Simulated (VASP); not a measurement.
# The band structure of SiC, by element

Moissanite (SiC), hexagonal, space group P6₃mc (No. 186); a = 3.058 Å and c = 5.019 Å. An LDA calculation by VASP (a plane-wave cutoff of 460 eV and 8 × 8 × 4 k-points). The size of the dots shows how much of each state lies on each element, as shares of the weight projected on atoms.

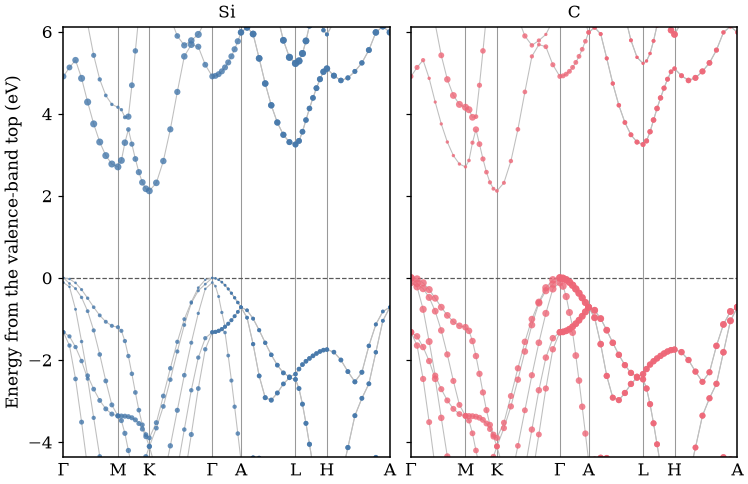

At the valence-band top, at Γ, 91 % of the weight lies on C and 9 % on Si. At the conduction-band bottom, at K, 77 % of the weight lies on Si and 23 % on C. On the lines shown, the highest filled state is at Γ, the lowest empty one at K. The gap between them is 2.12 eV and indirect; the smallest vertical gap is 3.91 eV, at M. Gaps from LDA tend to fall short of measured ones, often by a third or more.

The run (VASP, SCF and bands, LDA, SiC, 4 atoms, k-mesh 8×8×4, cutoff 460 eV) took 30 s on 8 MPI ranks of AMD EPYC 7R43 (Zen 3), shared host.
